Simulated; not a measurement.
## How Nb absorbs and reflects light

What colour and refractive index does Nb have at this level of theory? The cell comes from an older database entry, whose edges can differ from later determinations, mostly by under a per cent.

Main program and level: unnamed code; DFT, r2SCAN, plane-wave PAW, default files, scalar-relativistic, independent-particle optical response without local fields.

The database entry behind the starting cell differs from later determinations by our own check (about 0.8 % long, hydrogen-cycled sample), so it need not match the best structure at ambient conditions.

### 1. Starting point

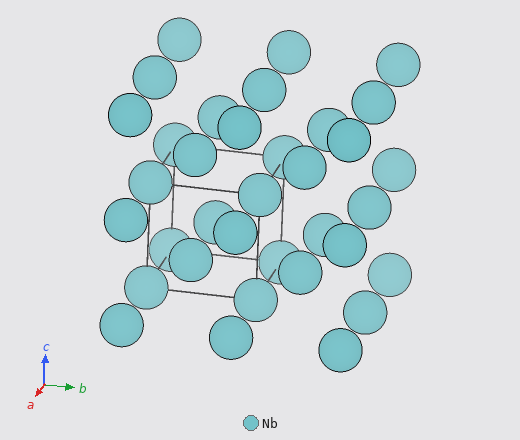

Start, viewed slightly off an axis; niobium teal. 2×2×2 cells are drawn. This picture shows the conventional cell, with its axes. Some periodic images of atoms are drawn too.

As a file:

```cif
data_structure
_symmetry_space_group_name_H-M 'P 1'
_symmetry_Int_Tables_number 1
_cell_length_a 2.8820
_cell_length_b 2.8820
_cell_length_c 2.8820
_cell_angle_alpha 109.471
_cell_angle_beta 109.471
_cell_angle_gamma 109.471
_cell_volume 18.43
loop_
_atom_site_label
_atom_site_type_symbol
_atom_site_fract_x
_atom_site_fract_y
_atom_site_fract_z
_atom_site_occupancy
Nb1 Nb 0.00000 0.00000 0.00000 1
```

### 2. Ground state and bands

First the ground state: is it a metal or has it a gap?

This step: DFT, r2SCAN, plane-wave PAW, default files, scalar-relativistic, ground state.

Input file input.yaml:

```yaml
crystal:
  lattice:
    - [-1.66395, 1.66395, 1.66395]
    - [1.66395, -1.66395, 1.66395]
    - [1.66395, 1.66395, -1.66395]
  atoms:
    - { symbol: Nb, position: [0.0, 0.0, 0.0] }
kpoints:
  mp_grid: { grid: [10, 10, 10] }
  band_path:
    path:
      - [[0.0, 0.0, 0.0], [0.5, -0.5, 0.5], [0.0, 0.0, 0.5], [0.0, 0.0, 0.0], [0.25, 0.25, 0.25], [0.5, -0.5, 0.5]]
      - [[0.25, 0.25, 0.25], [0.0, 0.0, 0.5]]
    npoints: 8
scf:
  occupations: { method: fermi_dirac, width: 0.05 }
  n_extra_bands: 6
hamiltonian:
  xc: r2scan
  pseudopotentials: { kind: paw }
output:
  forces: true
  stress: true
  populations: true
  write_bands: true
```

Started as:

```sh
dft run input.yaml --threads 4 --pin off --max-ram 8192MiB --backend cpu --events-out ev --progress --plain --runs-dir out
```

Numbers of over 12 decimals in the logs are rounded to 6 here.

The program printed:

```text
scf.n_extra_bands = 6 over 7 filled bands (N_el = 13.0): the run solves 13 bands
Engine: dft, x86_64-unknown-linux-gnu
Pseudopotentials: kind: paw
Pseudopotential: Nb, paw, valence charge 13, recommended cutoff 500 eV (meta_gga), Nb.paw
Functional definition: r2SCAN
  parameter k0 = 0.174
  parameter k1 = 0.065
  parameter a1 = 4.9479
  exchange = r2scan_x(k0 = k0, k1 = k1, a1 = a1)
  correlation = r2scan_c
Crystal: 1 atoms, lattice volume = 18.428 Å³
Basis set: ecut = 500 eV, 459 PW (Γ), exchange–correlation on 96×96×96 points (64 copies of the dense FFT grid, shifted against one another)
Bands: 13, of which v1, the nominal top of the filled ones, is band 7 counted from 1 (6 counted from 0)
Symmetry: 48 space group operations
Space group: Im-3m (ITA 229), of the structure as read, at distance tolerance 2.6e-5 Å
k-points: 47 of 1000
Non-local potential: Nb, projectors of the file, l = 0: 3, l = 1: 2, l = 2: 2, l = 3: 1
PAW form: soft (Blöchl's): semilocal exchange-correlation on the pseudo side does not see the compensation charge
PAW frozen core: Nb, regenerated for the run's functional (the file was generated under x = pbe(κ = 0.804, μ = 0.219515), c = pbe(β = 0.066725))
PAW one-centre angular grid: Nb, 590 points (default); XC on 160 Gauss nodes
Initial density: superposition of atomic densities (neutral atoms: chi_scale 0, normalization atom), corrected by the library's trained network
Initial wavefunctions: pseudopotential atomic-orbital guess
Functional: x = r2scan, c = r2scan; τ floored in thin density (d = 2e-4 eV/Å³)
SCF iter   1: F=—  HF=-4563.611337 eV  |F-HF|=—  |Δ(HF+E_count)|=         —  Δρ=1.02e-2  dr2=1.56e-2  dr2_τ=9.91e-3  ethr=1.77e-3  ⟨swp⟩=5.9  Hψ=3678  notcnv=0
preconditioner: auto → none  [metal: Δε(μ)=0.025 eV  Ē_g=10.907 eV  σ=0.050 eV  W_gap=0.12  n_scr=0 (ndim 8)  ℏωp=19.3 eV  f_vac=0.000  D(μ)=1.93/eV (n_scr^D=18)]
SCF iter   2: F=—  HF=-4563.608210 eV  |F-HF|=—  |Δ(HF+E_count)|=   3.13e-3  Δρ=3.38e-3  dr2=5.84e-4  dr2_τ=6.09e-4  ethr=1.20e-4  ⟨swp⟩=2.9  Hψ=1438  notcnv=0  defer=63
SCF iter   3: F=—  HF=-4563.608528 eV  |F-HF|=—  |Δ(HF+E_count)|=   3.18e-4  Δρ=1.38e-3  dr2=8.98e-5  dr2_τ=2.04e-5  ethr=4.50e-6  ⟨swp⟩=1.6  Hψ=639  notcnv=0  defer=63
SCF iter   4: F=—  HF=-4563.608613 eV  |F-HF|=—  |Δ(HF+E_count)|=   8.47e-5  Δρ=7.78e-5  dr2=5.66e-7  dr2_τ=5.21e-8  ethr=6.91e-7  ⟨swp⟩=3.0  Hψ=851  notcnv=0  defer=63
iter 5 did not close the SCF: its close was put off for the readings that it lacked (scf_convergence_deferred on its scf_iter line)
SCF iter   5: F=-4563.608613 eV  HF=-4563.608613 eV  |F-HF|=8.54e-9  |Δ(HF+E_count)|=   3.12e-7  Δρ=2.81e-5  dr2=7.55e-8  dr2_τ=4.02e-8  ethr=4.35e-9  ⟨swp⟩=2.0  Hψ=849  notcnv=0  defer=63
SCF iter   6: F=-4563.608613 eV  HF=-4563.608613 eV  |F-HF|=1.32e-9  |Δ(HF+E_count)|=   7.12e-9  Δρ=7.50e-6  dr2=5.57e-9  dr2_τ=5.27e-10  ethr=5.81e-10  ⟨swp⟩=5.3  Hψ=2580  notcnv=0
SCF 1 converged in 6 iterations: F = -4563.608613 eV  dr2 = 5.57e-9
  greatest PAW one-centre occupation: 1.000 electrons in one spin orbital (limit 2), on the Nb atom at site 0 (counted from 0), in its partial waves of l = 0
NSCF: frozen V_eff on 50 k-points
SCF converged after 6 iterations
Free energy (F): -4563.608613 eV
Harris-Foulkes:  -4563.608613 eV  (|F-HF|=1.32e-9)
Internal energy: -4563.593322 eV  (E = F + TS)
E sigma→0 (E₀):  -4563.600968 eV
Entropy (-TS):   -0.015292 eV (-15.292 meV/atom)
Fermi energy:    17.298815 eV
--- Per-component energies (eV) ---
  E_band       = -84.509961
  E_kinetic    = 393.343215
  E_local      = -704.255432  (includes V_loc(G=0)·N_el)
  E_nonlocal   = 119.357958
  E_hartree    = 218.340456
  E_xc         = -169.414452
  E_vxc        = -236.387944  (∫ρ·V_xc dr)
  E_paw        = -3090.170687  (= ΣΔE_a)
  E_vpaw       = -108.147657  (= ΣTr[D̂ρ^β])
  E_aug_tail   = 0.000004  (compensation charges beyond the density's cutoff)
  E_vtau       = 14.897538  (kinetic-family band-sum trace: ∫τ·v_τ [+ j·A + Jᵃ·Aᵃ] dr)
  E_ewald      = -1330.601953
  E_core_change = -0.192431  (= ΣΔE_core)
  E_smearing   = -0.015292  (= −TS)
  E_closure    = -0.000000  (closes the sum)
  Σ components = -4563.608613   (vs F -4563.608613, Δ=0.00e0)
--- Forces (eV/Å), atoms counted from 1 ---
  atom   1  Nb    -0.00000000     0.00000000    -0.00000000
  max |Σ_I F_I| component: 1.85e-32 eV/Å
--- Stress (GPa, compression-positive) ---
       -3.209377      -0.000000      -0.000000
       -0.000000      -3.209377       0.000000
       -0.000000      -0.000000      -3.209377
  P = ⅓ Tr σ = -3.2094 GPa (-32.094 kbar)
--- Band table (eV; the first three rows and the last of 47) ---
  k-point 0: bands = [... 3 lower, -13.4961, 11.0390, 17.7157, 17.7157, 17.7157, 20.7651, 20.7651, 31.9595, ... 2 higher]
  k-point 1: bands = [... 3 lower, -13.4972, 11.4527, 17.4627, 17.6354, 18.1126, 20.4179, 20.7669, 32.2686, ... 2 higher]
  k-point 2: bands = [... 3 lower, -13.5002, 12.5007, 16.8693, 17.2964, 19.2522, 20.1268, 20.8286, 32.4873, ... 2 higher]
  k-point 46: bands = [... 3 lower, -14.4145, 13.5181, 13.5181, 22.9722, 22.9722, 22.9722, 26.5764, 26.5764, ... 2 higher]
--- Löwdin populations: 1 site ---
  site symbol       q [e]
     0     Nb     12.9453
  spilling = 0.004210 (of n_electrons = 13.000000)
```

Elapsed: 2.1 s, on 4 threads of Intel Xeon at 2.50GHz (Skylake/Cascade Lake), shared host; peak memory 0.36 GiB; 5.5 s of CPU time.

This step gave:

| Quantity | Value |
| --- | --- |
| free energy | -4563.6086 eV |
| Fermi energy | 17.30 eV |
| electrons | 13 |
| symmetry operations | 48 |
| pressure | -3.209 GPa |
| volume | 18.43 Å³ |
| gap on the path | 0 eV |

There are states at the Fermi level within the smearing, so the occupations stay smeared and the carriers get a Drude term. The cell is left with a pressure of -3.2 GPa, as it stands unrelaxed at this level.

Electronic bands along the path, in eV, zero at the Fermi level; # counts the bands kept:

| point | #1 | #2 | #3 | #4 | #5 | #6 |
| --- | --- | --- | --- | --- | --- | --- |
| Γ | -6.26 | 0.42 | 0.42 | 0.42 | 3.47 | 3.47 |
| H | -3.78 | -3.78 | 5.67 | 5.67 | 5.67 | 9.28 |
| N | -3.83 | -1.67 | 2.11 | 3.47 | 4.18 | 6.44 |
| Γ | -6.26 | 0.42 | 0.42 | 0.42 | 3.47 | 3.47 |
| P | -1.20 | -1.20 | -1.20 | 4.31 | 4.31 | 9.91 |
| H | -3.78 | -3.78 | 5.67 | 5.67 | 5.67 | 9.28 |
| jump to P | -1.20 | -1.20 | -1.20 | 4.31 | 4.31 | 9.91 |
| N | -3.83 | -1.67 | 2.11 | 3.47 | 4.18 | 6.44 |

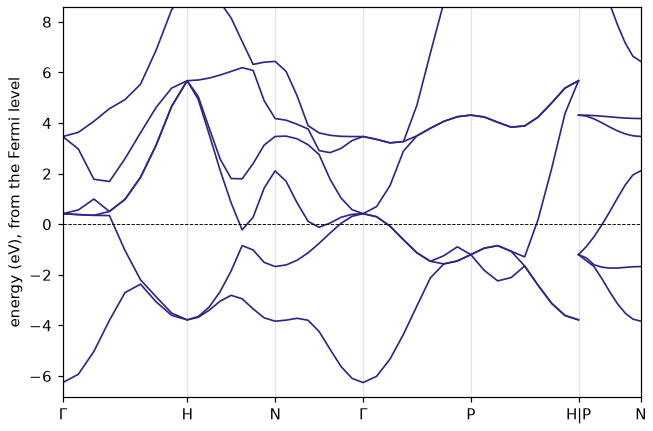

Electronic bands along the path.

### 3. Spectrum

The spectrum is a sum over vertical transitions between filled and empty bands at the fixed density, so many empty bands are needed.

This step: DFT, r2SCAN, plane-wave PAW, default files, scalar-relativistic, independent-particle optical response without local fields.

input.yaml, the sections that differ from step 2:

```yaml
kpoints:
  mp_grid: { grid: [13, 13, 13] }
scf:
  occupations: { method: fermi_dirac, width: 0.05 }
output:
  optics:
    e_range: [0, 14]
    de: 0.05
    sigma: 0.1
    drude_damping: 0.05
    nscf_kmesh: { grid: [18, 18, 18] }
    bands: { spectra_wanted_up_to: 14 }
# crystal, hamiltonian: as in step 2
```

The program printed:

```text
[...]
Crystal: 1 atoms, lattice volume = 18.428 Å³
Basis set: ecut = 500 eV, 459 PW (Γ), exchange–correlation on 96×96×96 points (64 copies of the dense FFT grid, shifted against one another)
Bands: 11, of which v1, the nominal top of the filled ones, is band 7 counted from 1 (6 counted from 0)
[... 1 set-up line as in the run before ...]
[...]
k-points: 84 of 2197
[...]
SCF iter   1: F=—  HF=-4563.635960 eV  |F-HF|=—  |Δ(HF+E_count)|=         —  Δρ=1.01e-2  dr2=1.47e-2  dr2_τ=9.35e-3  ethr=1.77e-3  ⟨swp⟩=5.5  Hψ=5708  notcnv=0
[...]
SCF iter   8: F=-4563.633372 eV  HF=-4563.633372 eV  |F-HF|=1.82e-12  |Δ(HF+E_count)|=  9.09e-13  Δρ=7.93e-8  dr2=5.53e-13  dr2_τ=7.43e-14  ethr=1.00e-12  ⟨swp⟩=3.4  Hψ=2443  notcnv=0
SCF 1 converged in 8 iterations: F = -4563.633372 eV  dr2 = 5.53e-13
[...]
NSCF: frozen V_eff on 195 k-points
output.optics: what the bands over the 17 summed would add to eps1, eps2 and the energy-loss function is held between a lower and an upper bound (6 Lanczos steps). eps1, eps2 and their loss function (loss_summed_bands) are given on every row as the summed bands alone make them. Along an axis, on a row where the two bounds hold the loss function to about 1 % of the greater of itself and 0.5 % of |1/eps|, its cell (loss_completed) is given, with the completed eps1 and eps2 that it is formed of (a cell that is left empty reads nan in the table and null in the record). The two bounds hold it so along every axis on all 280 rows up to 14.000 eV. [rest of the remark cut]
SCF converged after 8 iterations
Free energy (F): -4563.633372 eV
[...]
Internal energy: -4563.622792 eV  (E = F + TS)
E sigma→0 (E₀):  -4563.628082 eV
Entropy (-TS):   -0.010580 eV (-10.580 meV/atom)
Fermi energy:    17.277912 eV
[...]
--- Band table (eV; the first three rows and the last of 84) ---
  k-point 0: bands = [... 3 lower, -13.4912, 11.0405, 17.7198, 17.7198, 17.7198, 20.7660, 20.7660, 31.9597]
  k-point 1: bands = [... 3 lower, -13.4918, 11.2889, 17.5660, 17.6772, 17.9557, 20.5377, 20.7656, 32.1553]
  k-point 2: bands = [... 3 lower, -13.4937, 11.9704, 17.1695, 17.4830, 18.6457, 20.1890, 20.7871, 32.5062]
  k-point 83: bands = [... 3 lower, -14.3959, 13.5862, 13.6226, 22.5152, 22.5152, 22.8624, 26.2535, 27.1771]
```

Elapsed: 19 s, on 4 threads; peak memory 0.83 GiB.

Read-outs, printed or worked out from the files:

| Item | Value |
| --- | --- |
| main peak of the optical conductivity above 1 eV, first axis | 4.640 eV |
| centre of weight of the strongest loss peak in the window | 10.34 eV |
| Drude plasma energy, first axis | 9.013 eV |
| bands summed | 17 |
| spectra valid up to | 24.22 eV |
| program's estimate of the k-sum error in Im epsilon | 0.36 % |
| electrons in the f-sum | 10.97 |

The Im ε, any direction has structure finer than the step of the table below, so its rows give means over 1 eV, whole bins alone (the curve runs from 0.3 to 14 eV). Peaks (eV: height): 2.6: 23.0, 4.7: 30.8.

Table of Im ε, any direction by photon energy; means over each step:

| photon energy (eV) | Im ε, any direction |
| --- | --- |
| 1 | 15.6 |
| 2 | 17.6 |
| 3 | 18.6 |
| 4 | 16.6 |
| 5 | 18.8 |
| 6 | 6.23 |
| 7 | 2.92 |
| 8 | 3.27 |
| 9 | 1.26 |
| 10 | 0.855 |
| 11 | 2.02 |
| 12 | 2.33 |
| 13 | 2.08 |

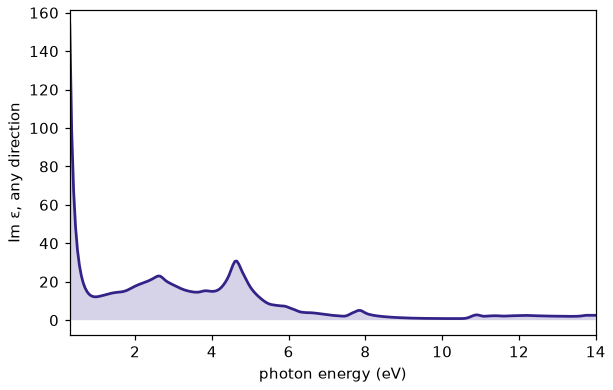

Im ε, any direction against photon energy.

Table of Re ε, any direction by photon energy:

| photon energy (eV) | Re ε, any direction |
| --- | --- |
| 1 | -56.0 |
| 2 | -0.480 |
| 3 | -3.05 |
| 4 | 1.68 |
| 5 | -14.9 |
| 6 | -9.29 |
| 7 | -5.36 |
| 8 | -4.79 |
| 9 | -2.53 |
| 10 | -0.784 |
| 11 | -0.118 |
| 12 | 0.173 |
| 13 | -0.0362 |
| 14 | 0.314 |

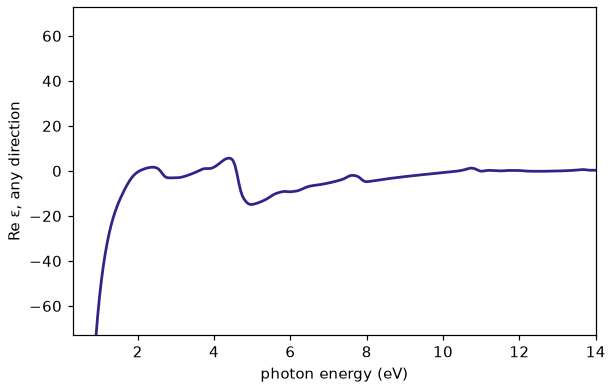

Re ε, any direction against photon energy. Below 1 eV the curve runs off the scale.

Values under 1 per cm are given as 1. The absorption coefficient, any direction by photon energy:

| photon energy (eV) | absorption coefficient, any direction (1/cm) |
| --- | --- |
| 1.00 | 7.6e5 |
| 2.00 | 6.1e5 |
| 3.00 | 1.0e6 |
| 4.00 | 1.0e6 |
| 5.00 | 2.2e6 |
| 6.00 | 2.0e6 |
| 7.00 | 1.7e6 |
| 8.00 | 1.9e6 |
| 9.00 | 1.5e6 |
| 10.00 | 1.0e6 |
| 11.00 | 1.2e6 |
| 12.00 | 1.3e6 |
| 13.00 | 1.3e6 |
| 14.00 | 1.5e6 |

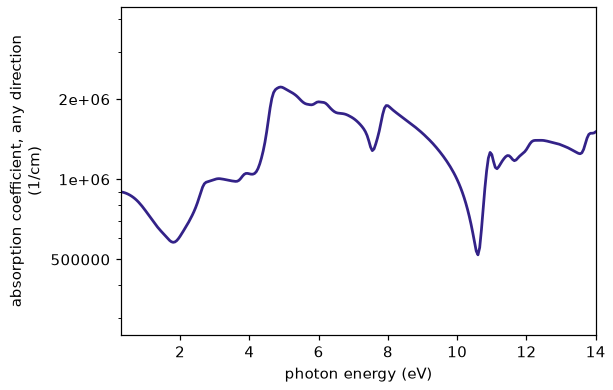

Absorption coefficient, any direction, plotted against photon energy.

Refractive index n and extinction k against photon energy:

| photon energy (eV) | n | k |
| --- | --- | --- |
| 1 | 0.808 | 7.53 |
| 2 | 2.93 | 3.01 |
| 3 | 2.78 | 3.29 |
| 4 | 2.89 | 2.59 |
| 5 | 1.99 | 4.34 |
| 6 | 1.03 | 3.22 |
| 7 | 0.594 | 2.39 |
| 8 | 0.806 | 2.33 |
| 9 | 0.369 | 1.63 |
| 10 | 0.428 | 0.984 |
| 11 | 1.06 | 1.11 |
| 12 | 1.14 | 1.06 |
| 13 | 1.00 | 1.02 |
| 14 | 1.20 | 1.06 |

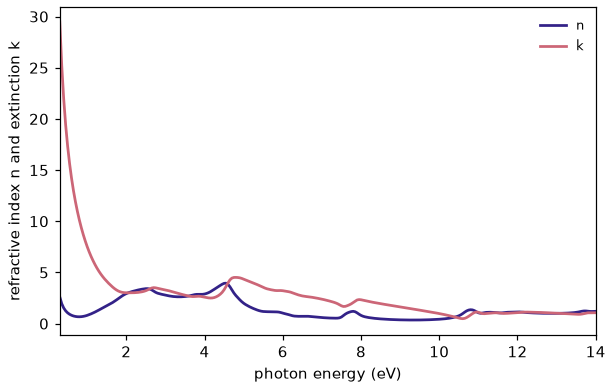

Refractive index n and extinction k against photon energy.

Reflectivity at normal incidence, any direction against photon energy; read off at these points:

| photon energy (eV) | reflectivity at normal incidence, any direction (%) |
| --- | --- |
| 0.50 | 98.6 |
| 1.00 | 94.6 |
| 1.50 | 71.7 |
| 2.00 | 52.2 |
| 2.50 | 54.2 |
| 3.00 | 55.7 |
| 3.50 | 49.7 |
| 4.00 | 47.0 |
| 4.50 | 55.4 |
| 5.00 | 71.3 |
| 5.50 | 72.6 |
| 6.00 | 71.6 |
| 6.25 | 74.7 |
| 6.50 | 71.9 |
| 7.00 | 71.2 |
| 7.50 | 54.9 |
| 8.00 | 63.0 |
| 8.50 | 68.8 |
| 8.60 | 68.9 |
| 9.00 | 67.5 |
| 9.50 | 60.1 |
| 10.00 | 43.0 |
| 10.50 | 10.4 |
| 11.00 | 22.7 |
| 11.50 | 20.8 |
| 12.00 | 20.2 |
| 12.35 | 23.0 |
| 12.50 | 22.9 |
| 13.00 | 20.6 |
| 13.50 | 16.1 |
| 14.00 | 19.6 |

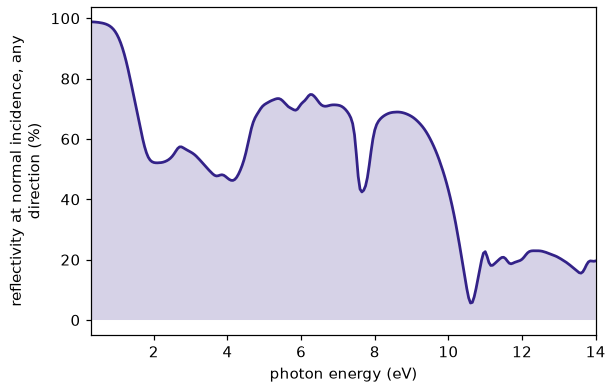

Reflectivity at normal incidence, any direction against photon energy.

Optical constants at common wavelengths, from n + ik = √ε:

| wavelength (nm) | n | k | R (%) | 1/α |
| --- | --- | --- | --- | --- |
| 800 | 1.84 | 3.937 | 68.7 | 16 nm |
| 532 | 3.31 | 3.064 | 52.7 | 14 nm |
| 450 | 3.05 | 3.493 | 57.3 | 10 nm |
| 405 | 2.74 | 3.237 | 55.2 | 10.0 nm |
| 308 | 2.92 | 2.567 | 46.8 | 9.5 nm |
| 248 | 2.00 | 4.345 | 71.3 | 4.5 nm |
| 193 | 0.72 | 2.778 | 73.1 | 5.5 nm |

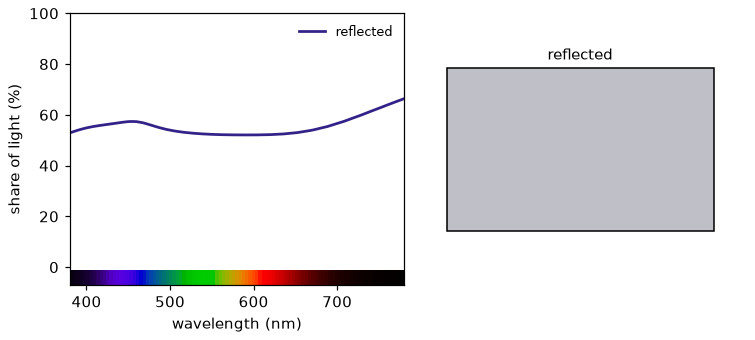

Light reflected across the visible range, with the colour that it makes of daylight (sRGB).

In reflection the computed colour is light grey: x = 0.307, y = 0.320, luminous reflectivity 53 %.

### 4. What came out

```yaml
gap_on_the_path: 0 eV
main_peak_of_the_optical_conductivity_above_1_ev_first_axis: 4.64 eV
drude_plasma_energy_first_axis: 9.01 eV
centre_of_weight_of_the_strongest_loss_peak_in_the_window_first_axis: 10.3 eV
```

In words: At this level (r2SCAN, independent particles) Nb is a metal with a Drude plasma energy of 9.0 eV; it reflects 52 % at 550 nm. Along x the bare Drude plasma energy is 9.0 eV; Re ε first rises through zero at 2.05 eV, far lower, because interband transitions screen the carriers. Im ε is 18 there, so the loss peak at that energy is weak. The strongest loss structure up to 14 eV has its centre of weight at 10.3 eV; a free-electron gas of the 11.0 electrons in the f-sum would put its plasmon at 28.6 eV. In reflection the computed colour is light grey: x = 0.307, y = 0.320, luminous reflectivity 53 %. In the base run ε includes the program's bounded estimate of what the bands above those summed add. The carriers' damping of 0.05 eV is typed, not computed; at 0.8 eV the carriers give 58 % of Im ε along the first axis; the rest comes from the sum over bands, which at low energy also holds close bands and the noise of the mesh. The Fermi-Dirac width of 0.05 eV acts as an electron temperature of 580 K in the carriers' term.

[Logs are printed without paths, hosts, clocks, repeated set-up lines and the standing remarks that a program may print on its own settings, such as how far it seeks lower states.]

[Hosts, paths, dates, database ids (printed as entryN), source tags and the programs' standing remarks are cut or masked in the printed files.]
